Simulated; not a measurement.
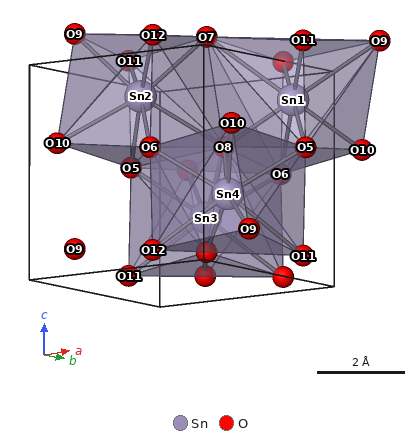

The structure (polyhedral view of the cell of the calculation, seen at an oblique angle; polyhedra are completed across the faces of the cell; atoms are numbered from 1 in the order of the input). An atom can appear more than once, as a periodic image.

# SnO₂: a changed input and its effect

System: SnO₂ (12 atoms in the cell).
Method of the first run: DFT LDA+D3(BJ), scalar-relativistic, plane waves, PAW, PAW set soft_1, no spin polarisation.

The structure derives from a Materials Project entry. Text and figures count atoms from 1; the logs count them from 0 in places.

### Input file, the first run
```yaml
crystal:
  lattice:
    - [3.5575294445, 2.0539405825, 2.9070862415]
    - [-3.5575294445, 2.0539405825, 2.9070862415]
    - [0.0, -4.1078811649, 2.9070862415]
  atoms:
    - { symbol: Sn, position: [0.8645024156, 0.8645024156, 0.8645024156] }
    - { symbol: Sn, position: [0.3647715587, 0.3647715587, 0.8648351196] }
    - { symbol: Sn, position: [0.3647715587, 0.8648351196, 0.3647715587] }
    - { symbol: Sn, position: [0.8648351196, 0.3647715587, 0.3647715587] }
    - { symbol: O, position: [0.1482366577, 0.5811999849, 0.5811999849] }
    - { symbol: O, position: [0.5811999849, 0.1482366577, 0.5811999849] }
    - { symbol: O, position: [0.5811999849, 0.5811999849, 0.1482366577] }
    - { symbol: O, position: [0.6384667632, 0.6384667632, 0.6384667632] }
    - { symbol: O, position: [0.1486459663, 0.1486459663, 0.1486459663] }
    - { symbol: O, position: [0.0909744624, 0.0909744624, 0.6388670654] }
    - { symbol: O, position: [0.0909744624, 0.6388670654, 0.0909744624] }
    - { symbol: O, position: [0.6388670654, 0.0909744624, 0.0909744624] }
basis:
  ecutwfc: 520.0
kpoints:
  mp_grid: { grid: [6, 6, 6] }
hamiltonian:
  xc: lda
  pseudopotentials: { kind: paw, paw: { folder: soft_1 } }
  dispersion: d3bj
scf:
  occupations: { method: gaussian, width: 0.05 }
output:
  forces: true
  stress: true
  eigenvalues: true
```

Command:
```bash
dft run input.yaml --threads 4 --pin off --max-ram 8192MiB --backend cpu --events-out ev --progress --plain --runs-dir out
```

Hardware: 4 threads of Intel Xeon (Granite Rapids), 32 GiB of memory available, shared host.

### Output, shortened to warnings, some set-up lines, iterations and results (the first run)
```
Warning: [file] the record states the generating functional pbe (its physics header spells it `PBE`), which answers neither for hamiltonian.xc's functional nor for the lda family's — results may be inconsistent (PPs are generated against a specific XC)
Warning: [file] the record states the generating functional pbe (its physics header spells it `PBE`), which answers neither for hamiltonian.xc's functional nor for the lda family's — results may be inconsistent (PPs are generated against a specific XC)
Warning: the engine holds no damping parameters fitted to this dispersion correction and functional, so the run takes those fitted to pbe (hamiltonian.dispersion, under Limitations)
Basis set: ecut = 520 eV, 3407 PW (Γ)
Symmetry: 6 space group operations
k-points: 32 of 216 (time reversal used)
Initial density: superposition of atomic densities (chi_scale 0.1, normalization cell, long waves kept (reshape's long-wave potential 0.02 eV rms))
[...]
SCF iter   1: F=—  HF=-27963.448496 eV  |F-HF|=—  |Δ(HF+E_count)|=         —  Δρ=7.05e-2  dr2=5.02e0  ethr=3.10e-3  ⟨swp⟩=5.9  Hψ=8185  notcnv=0  defer=20
SCF iter   2: F=—  HF=-27962.426288 eV  |F-HF|=—  |Δ(HF+E_count)|=    1.02e0  Δρ=3.62e-2  dr2=1.35e0  ethr=3.10e-3  ⟨swp⟩=3.0  Hψ=4155  notcnv=0  defer=252
SCF iter   3: F=—  HF=-27962.038577 eV  |F-HF|=—  |Δ(HF+E_count)|=   3.88e-1  Δρ=5.01e-3  dr2=3.44e-2  ethr=1.30e-3  ⟨swp⟩=2.0  Hψ=2605  notcnv=0  defer=252
SCF iter   4: F=—  HF=-27962.033208 eV  |F-HF|=—  |Δ(HF+E_count)|=   5.37e-3  Δρ=1.15e-3  dr2=2.07e-3  ethr=3.31e-5  ⟨swp⟩=2.8  Hψ=3874  notcnv=0  defer=124
SCF iter   5: F=—  HF=-27962.033448 eV  |F-HF|=—  |Δ(HF+E_count)|=   2.41e-4  Δρ=2.72e-4  dr2=6.18e-5  ethr=1.99e-6  ⟨swp⟩=2.3  Hψ=2864  notcnv=0  defer=124
SCF iter   6: F=—  HF=-27962.033452 eV  |F-HF|=—  |Δ(HF+E_count)|=   3.73e-6  Δρ=9.55e-5  dr2=7.99e-6  ethr=5.94e-8  ⟨swp⟩=2.0  Hψ=3516  notcnv=0  defer=124
SCF iter   7: F=—  HF=-27962.033450 eV  |F-HF|=—  |Δ(HF+E_count)|=   1.86e-6  Δρ=1.34e-5  dr2=1.46e-7  ethr=7.69e-9  ⟨swp⟩=2.0  Hψ=3460  notcnv=0  defer=124
SCF iter   8: F=-27962.033450 eV  HF=-27962.033450 eV  |F-HF|=1.64e-9  |Δ(HF+E_count)|=   1.24e-7  Δρ=1.73e-6  dr2=4.61e-9  ethr=9.62e-11  ⟨swp⟩=12.8  Hψ=8579  notcnv=0
SCF 1 converged in 8 iterations: F = -27962.033450 eV  dr2 = 4.61e-9
SCF converged after 8 iterations
Free energy (F): -27962.033450 eV
Harris-Foulkes:  -27962.033450 eV  (|F-HF|=1.64e-9)
Internal energy: -27962.033450 eV  (E = F + TS)
E sigma→0 (E₀):  -27962.033450 eV
Fermi energy:    11.781699 eV
--- Per-component energies (eV) ---
  E_band       = -32.940074
  E_kinetic    = 2042.750718
  E_local      = -5322.604033  (includes V_loc(G=0)·N_el)
  E_nonlocal   = 1036.901415
  E_hartree    = 2472.512141
  E_xc         = -1064.428446
  E_vxc        = -1052.154411  (∫ρ·V_xc dr)
  E_paw        = -18134.517579  (= ΣΔE_a)
  E_vpaw       = -1682.862900  (= ΣTr[D̂ρ^β])
  E_aug_tail   = 0.002069  (compensation charges beyond the density's cutoff)
  E_ewald      = -8992.122530
  E_disp       = -3.002142  (pairwise vdW)
  E_core_change = 2.474936  (= ΣΔE_core)
  E_smearing   = -0.000000  (= −TS)
  E_closure    = -0.000000  (closes the sum)
  Σ components = -27962.033450   (vs F -27962.033450, Δ=0.00e0)
--- Forces (eV/Å), atoms counted from 1 ---
  atom   1  Sn     0.00000000     0.00000000     0.00255321
  atom   2  Sn    -0.00000000    -0.00015518    -0.00020011
  atom   3  Sn    -0.00013439     0.00007759    -0.00020011
  atom   4  Sn     0.00013439     0.00007759    -0.00020011
  atom   5  O      0.00184024     0.00106246    -0.00086944
  atom   6  O     -0.00184024     0.00106246    -0.00086944
  atom   7  O      0.00000000    -0.00212493    -0.00086944
  atom   8  O     -0.00000000    -0.00000000    -0.00089833
  atom   9  O      0.00000000     0.00000000     0.00129190
  atom  10  O      0.00000000     0.00127053     0.00008505
  atom  11  O      0.00110031    -0.00063527     0.00008505
  atom  12  O     -0.00110031    -0.00063527     0.00008505
  max |Σ_I F_I| component: 6.74e-6 eV/Å
--- Stress (GPa, compression-positive) ---
       -0.009088      -0.000000      -0.000000
       -0.000000      -0.009088      -0.000000
       -0.000000      -0.000000      -0.021348
  P = ⅓ Tr σ = -0.0132 GPa (-0.132 kbar)
```

For the second run the input was changed thus:
```diff
-    - { symbol: Sn, position: [0.8645024156, 0.8645024156, 0.8645024156] }
-    - { symbol: Sn, position: [0.3647715587, 0.3647715587, 0.8648351196] }
-    - { symbol: Sn, position: [0.3647715587, 0.8648351196, 0.3647715587] }
-    - { symbol: Sn, position: [0.8648351196, 0.3647715587, 0.3647715587] }
-    - { symbol: O, position: [0.1482366577, 0.5811999849, 0.5811999849] }
-    - { symbol: O, position: [0.5811999849, 0.1482366577, 0.5811999849] }
-    - { symbol: O, position: [0.5811999849, 0.5811999849, 0.1482366577] }
-    - { symbol: O, position: [0.6384667632, 0.6384667632, 0.6384667632] }
-    - { symbol: O, position: [0.1486459663, 0.1486459663, 0.1486459663] }
-    - { symbol: O, position: [0.0909744624, 0.0909744624, 0.6388670654] }
-    - { symbol: O, position: [0.0909744624, 0.6388670654, 0.0909744624] }
-    - { symbol: O, position: [0.6388670654, 0.0909744624, 0.0909744624] }
+    - { symbol: Sn, position: [0.8644285312, 0.864576299, 0.8645024166] }
+    - { symbol: Sn, position: [0.3647920426, 0.3647510748, 0.8648351192] }
+    - { symbol: Sn, position: [0.3647837189, 0.8648083441, 0.3647632346] }
+    - { symbol: Sn, position: [0.8648618954, 0.3647593989, 0.3647798824] }
+    - { symbol: O, position: [0.1638049002, 0.5965000651, 0.5811734455] }
+    - { symbol: O, position: [0.5658997018, 0.132668621, 0.5812269291] }
+    - { symbol: O, position: [0.5658729606, 0.5965268074, 0.1482364519] }
+    - { symbol: O, position: [0.6609544277, 0.6159793959, 0.638466466] }
+    - { symbol: O, position: [0.1637497593, 0.1335423729, 0.1486457667] }
+    - { symbol: O, position: [0.0687341181, 0.1132145147, 0.6388667749] }
+    - { symbol: O, position: [0.0688073221, 0.6168849398, 0.0910479613] }
+    - { symbol: O, position: [0.6608494815, 0.1131413078, 0.0909015504] }
```

Predict how the results change.

With the same functional and potentials, the second run lies 0.7 meV per atom lower. The gap on the mesh goes from 0.92 to 1.00 eV. The pressure goes from −0.01 to 1.11 GPa. The largest force goes from 0.003 to 0.390 eV/Å. The number of SCF iterations is the same. The irreducible k-points go from 32 to 112. On the same kind of shared host the second run took about 3.3 times as long.

### Output, shortened to warnings, some set-up lines, iterations and results (the second run)
```
Warning: [file] the record states the generating functional pbe (its physics header spells it `PBE`), which answers neither for hamiltonian.xc's functional nor for the lda family's — results may be inconsistent (PPs are generated against a specific XC)
Warning: [file] the record states the generating functional pbe (its physics header spells it `PBE`), which answers neither for hamiltonian.xc's functional nor for the lda family's — results may be inconsistent (PPs are generated against a specific XC)
Warning: the engine holds no damping parameters fitted to this dispersion correction and functional, so the run takes those fitted to pbe (hamiltonian.dispersion, under Limitations)
Basis set: ecut = 520 eV, 3407 PW (Γ)
Symmetry: 1 space group operations
k-points: 112 of 216 (time reversal used)
Initial density: superposition of atomic densities (chi_scale 0.1, normalization cell, long waves kept (reshape's long-wave potential 0.02 eV rms))
[...]
SCF iter   1: F=—  HF=-27963.484773 eV  |F-HF|=—  |Δ(HF+E_count)|=         —  Δρ=7.14e-2  dr2=5.13e0  ethr=3.10e-3  ⟨swp⟩=6.1  Hψ=28554  notcnv=0  defer=62
SCF iter   2: F=—  HF=-27962.435737 eV  |F-HF|=—  |Δ(HF+E_count)|=    1.05e0  Δρ=3.64e-2  dr2=1.36e0  ethr=3.10e-3  ⟨swp⟩=3.0  Hψ=14575  notcnv=0  defer=876
SCF iter   3: F=—  HF=-27962.047242 eV  |F-HF|=—  |Δ(HF+E_count)|=   3.88e-1  Δρ=5.11e-3  dr2=3.51e-2  ethr=1.31e-3  ⟨swp⟩=2.0  Hψ=9090  notcnv=0  defer=876
SCF iter   4: F=—  HF=-27962.042079 eV  |F-HF|=—  |Δ(HF+E_count)|=   5.16e-3  Δρ=1.17e-3  dr2=2.04e-3  ethr=3.37e-5  ⟨swp⟩=2.9  Hψ=13513  notcnv=0  defer=416
SCF iter   5: F=—  HF=-27962.042294 eV  |F-HF|=—  |Δ(HF+E_count)|=   2.15e-4  Δρ=2.31e-4  dr2=5.04e-5  ethr=1.96e-6  ⟨swp⟩=2.2  Hψ=9356  notcnv=0  defer=416
SCF iter   6: F=—  HF=-27962.042304 eV  |F-HF|=—  |Δ(HF+E_count)|=   9.43e-6  Δρ=7.65e-5  dr2=4.91e-6  ethr=4.85e-8  ⟨swp⟩=2.0  Hψ=11681  notcnv=0  defer=416
SCF iter   7: F=—  HF=-27962.042303 eV  |F-HF|=—  |Δ(HF+E_count)|=   1.10e-6  Δρ=1.32e-5  dr2=1.54e-7  ethr=4.72e-9  ⟨swp⟩=2.0  Hψ=12037  notcnv=0  defer=416
SCF iter   8: F=-27962.042303 eV  HF=-27962.042303 eV  |F-HF|=7.60e-10  |Δ(HF+E_count)|=   1.16e-7  Δρ=1.88e-6  dr2=5.54e-9  ethr=9.62e-11  ⟨swp⟩=12.7  Hψ=28962  notcnv=0
SCF 1 converged in 8 iterations: F = -27962.042303 eV  dr2 = 5.54e-9
SCF converged after 8 iterations
Free energy (F): -27962.042303 eV
Harris-Foulkes:  -27962.042303 eV  (|F-HF|=7.60e-10)
Internal energy: -27962.042303 eV  (E = F + TS)
E sigma→0 (E₀):  -27962.042303 eV
Fermi energy:    11.812797 eV
--- Per-component energies (eV) ---
  E_band       = -35.049239
  E_kinetic    = 2043.518412
  E_local      = -5339.357449  (includes V_loc(G=0)·N_el)
  E_nonlocal   = 1037.365887
  E_hartree    = 2479.457877
  E_xc         = -1064.570524
  E_vxc        = -1052.316523  (∫ρ·V_xc dr)
  E_paw        = -18134.830103  (= ΣΔE_a)
  E_vpaw       = -1683.179931  (= ΣTr[D̂ρ^β])
  E_aug_tail   = 0.002011  (compensation charges beyond the density's cutoff)
  E_ewald      = -8983.100452
  E_disp       = -3.002897  (pairwise vdW)
  E_core_change = 2.474936  (= ΣΔE_core)
  E_smearing   = -0.000000  (= −TS)
  E_closure    = 0.000000  (closes the sum)
  Σ components = -27962.042303   (vs F -27962.042303, Δ=0.00e0)
--- Forces (eV/Å), atoms counted from 1 ---
  atom   1  Sn    -0.00330360     0.00100005    -0.00080225
  atom   2  Sn     0.00089230     0.00061428    -0.00031321
  atom   3  Sn    -0.00832070     0.00907083    -0.00568965
  atom   4  Sn     0.00726349     0.00792502    -0.00752287
  atom   5  O     -0.03276596    -0.35614447     0.15444184
  atom   6  O      0.03487216    -0.26567080     0.28209946
  atom   7  O      0.07656591     0.32859483    -0.19022040
  atom   8  O     -0.05259941    -0.13900291     0.01438496
  atom   9  O     -0.07241332     0.28223846    -0.24048952
  atom  10  O      0.05068686    -0.05460856     0.12316676
  atom  11  O      0.06888001     0.12090014    -0.02583059
  atom  12  O     -0.06975995     0.06507989    -0.10323432
  max |Σ_I F_I| component: 9.79e-6 eV/Å
--- Stress (GPa, compression-positive) ---
        1.885906       2.974537       4.183005
        2.974537       0.349378       1.093568
        4.183005       1.093568       1.095966
  P = ⅓ Tr σ = 1.1104 GPa (11.104 kbar)
```

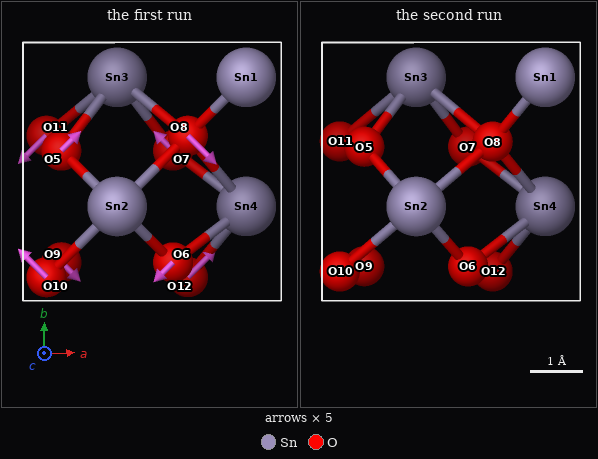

The two input geometries at one scale (ball-and-stick view of the cell of the calculation, along the c axis). The pink arrows on the first give the shifts of the atoms relative to the cell, magnified 5 times. The largest moves, 0.16 Å, are those of O8, O10, O11 and O12. Sn stays in place. The cell doesn't change. Among the contacts that change: Sn3–O10 2.257 → 2.384 Å, Sn4–O10 2.257 → 2.134 Å, Sn4–O11 2.257 → 2.135 Å, Sn4–O5 2.100 → 2.194 Å.

### The two runs side by side

| quantity | the first run | the second run |
| --- | --- | --- |
| outcome | converged | converged |
| free energy per atom (eV) | −2330.1695 | −2330.1702 |
| gap on the mesh (eV) | 0.92 | 1.00 |
| pressure (GPa) | −0.01 | 1.11 |
| largest force (eV/Å) | 0.003 | 0.390 |
| SCF iterations | 8 | 8 |
| irreducible k-points | 32 | 112 |
| plane waves at Γ | 3407 | 3407 |
| wall time (shared host) | 4.4 s | 15 s |

For both runs: Warnings: the PAW datasets were made with another functional; the dispersion correction has no parameters fitted for this combination and takes those fitted for PBE.
